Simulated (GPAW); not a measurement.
# Band structure of LiHF₂

LiHF₂ (space group R3̄m, No. 166), a = 2.934 Å and c = 13.100 Å. These bands were computed with LDA in GPAW (a plane-wave cutoff of 600 eV). Dots are the computed points. Zero is the top of the valence band.

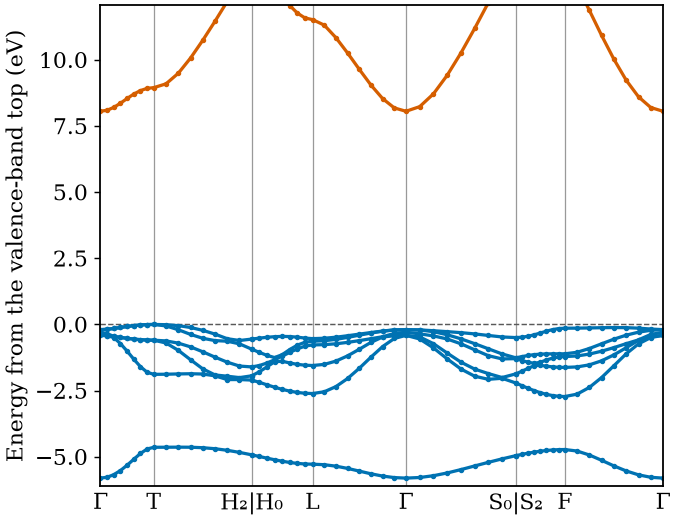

On the lines shown, the highest filled state is at T, the lowest empty one at Γ. The gap between them is 8.06 eV and indirect; the smallest vertical gap is 8.25 eV, at Γ. The uppermost set of filled bands, five in number, spans 2.7 eV on these lines. A gap of 1.9 eV parts them from the next set. Gaps from LDA tend to fall short of measured ones, often by a third or more. Whether LiHF₂ takes this structure at room conditions isn't tested here.

| point | highest filled (eV) | lowest empty (eV) | difference (eV) |
| --- | --- | --- | --- |
| Γ | −0.20 | 8.06 | 8.25 |
| T | 0.00 | 8.95 | 8.95 |
| H₂ | −0.55 | 13.81 | 14.36 |
| H₀ | −0.55 | 13.81 | 14.36 |
| L | −0.54 | 11.52 | 12.05 |
| S₀ | −0.50 | 14.02 | 14.51 |
| S₂ | −0.50 | 14.02 | 14.51 |
| F | −0.14 | 13.42 | 13.56 |

Some of these levels lie outside the frame of the plot.

Measured cost of this study's runs, whether or not they are used above (GPAW, LDA, LiHF2, 4 atoms, cutoff 600 eV), all on 4 MPI ranks of Arm Neoverse V1, shared host:

| run | k-mesh | wall time |
| --- | --- | --- |
| SCF | 10×10×10 | 23 s |
| bands | – | 12 s |

Each time is that of one step. Some steps read the files of earlier runs, which need not all be listed here.
